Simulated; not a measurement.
**Monolayer Tl2PdSe2: images, spectra and barriers**

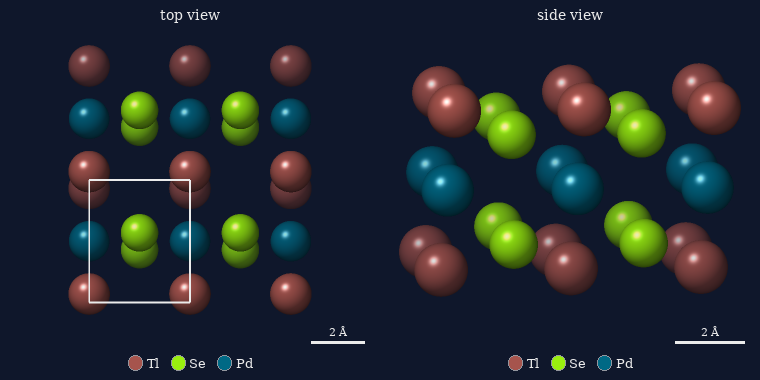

The relaxed structure from above and from the side.

All numbers here come from DFT PBE+D3(BJ), scalar-relativistic, plane waves, PAW. Cutoff 420 eV, 23 × 19 k-points, Gaussian smearing 0.05 eV, dipole correction. No spin polarisation. Spin–orbit coupling is left out; with Tl it can shift levels and gaps. The run couldn't confirm all of its levels under its output density. The run warns that the functional's potential is rough in the thin density of the vacuum, where the tip is; weak contrasts and barriers may feel it.

The STM signal is simulated in the Tersoff–Hamann approximation. Bias windows are sharp sums over the levels of the k mesh.

```
CELL_PARAMETERS angstrom
3.80764 0.00000 0.00000
0.00000 4.62322 0.00000
0.00000 0.00000 22.11989
ATOMIC_POSITIONS crystal
Tl 0.00000 0.93095 0.38427
Se 0.50000 0.43093 0.42885
Pd 0.00000 0.50026 0.50002
Se 0.50000 0.56881 0.57122
Tl 0.00000 0.06904 0.61573
```

The last single point, restarted from the relaxation's density, took 9.6 min on 1 thread of Arm Neoverse N1, with other jobs on the host, peak memory 1.5 GiB.

### 1. One image

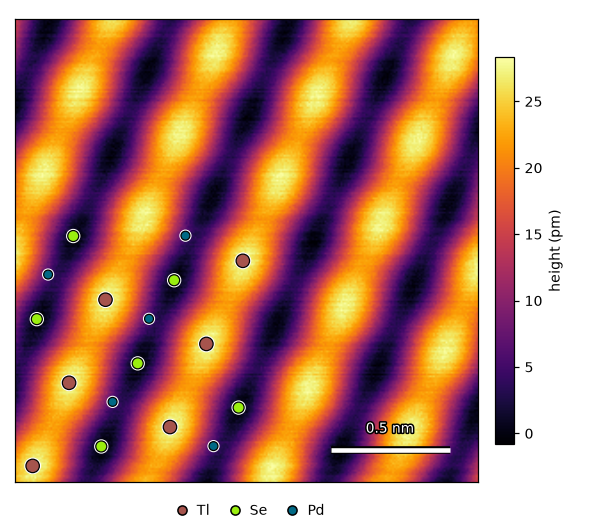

Constant-current image at a set point of 1.4 × 10⁻⁵ e/Å³ of this surface, sample bias +1.50 V. The atoms seen from above are drawn over one corner (deeper ones smaller). Noise was added to mimic a scan.

**What lies under the maxima and minima of this image?**

The brightest spots lie over the top Tl atoms; the darkest points are over the Se atoms 1.0 Å below the top plane. The corrugation is 27 pm at a mean tip height of 5.0 Å.

### 2. Approach curves

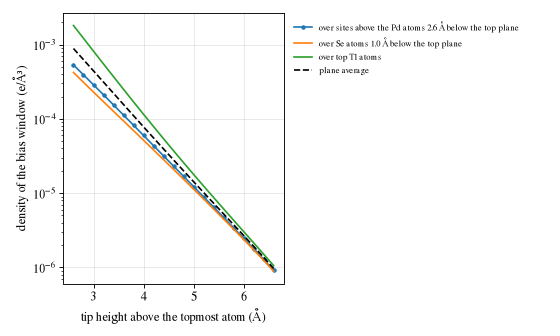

Approach curves over this surface at a sample bias of +1.50 V.

**Estimate the decay constant and the apparent barrier, and compare with the vacuum level, which the run puts 3.59 eV above zero bias.**

Near 4 Å the plane average falls as exp(−1.72 z/Å), a factor of 5.6 per ångström, which gives an apparent barrier of 2.8 eV (0.952 eV Å² times the slope squared). The upper edge of the window lies 2.09 eV under the vacuum level. The apparent barrier is above 2.09 eV. At 4 Å the 0.50 eV of states nearest the upper edge carry 91 % of the density.

### 3. Barrier map

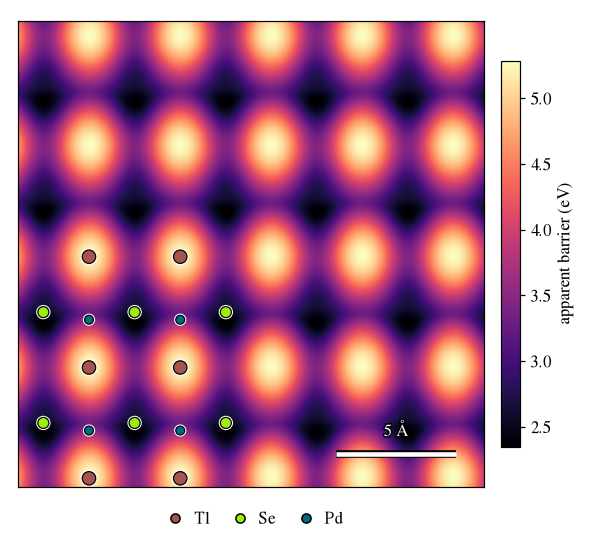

Map of the apparent barrier height, 0.952 eV Å² × (d ln I/dz)², 3.0 Å above this surface at −0.50 V; lighter colours are higher.

**Where is the apparent barrier highest and lowest, and over what range?**

It is highest, 5.3 eV, over the top Tl atoms, and lowest, 2.3 eV, over the Se atoms 1.0 Å below the top plane. The vacuum level lies 3.59 eV above zero bias. The high values lie on or round the bright spots: there the density falls fastest, as the corrugation dies out with height.

### 4. Bias series

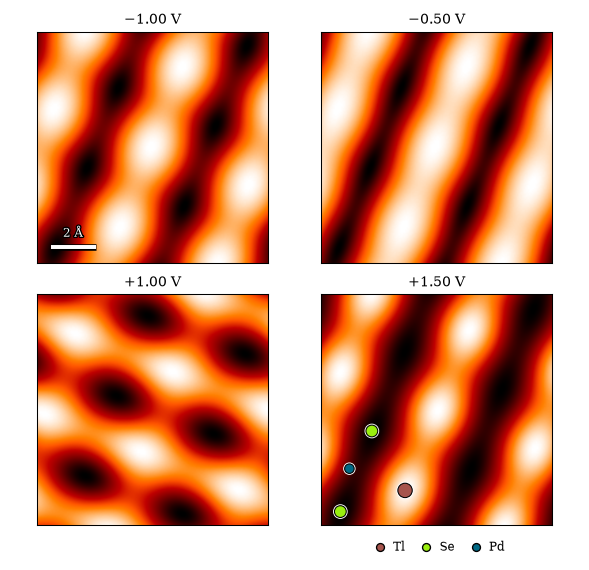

Constant-current images of this surface at 4 sample biases, each on its own colour scale; the last has the atoms seen from above drawn over one corner (deeper ones smaller).

**How do the images change with bias?**

```
   bias  set point (e/Å³)  corrugation                                brightest over
−1.00 V        2.7 × 10⁻⁶        86 pm                                  top Tl atoms
−0.50 V        1.3 × 10⁻⁶        1.0 Å                                  top Tl atoms
+1.00 V        2.4 × 10⁻⁶        36 pm  points 1.9 Å to the side of the top Tl atoms
+1.50 V        3.3 × 10⁻⁵        37 pm                                  top Tl atoms
```

The sheet has states at the Fermi level, so this model gives a current down to small biases. Its work function (top face) is 3.59 eV.
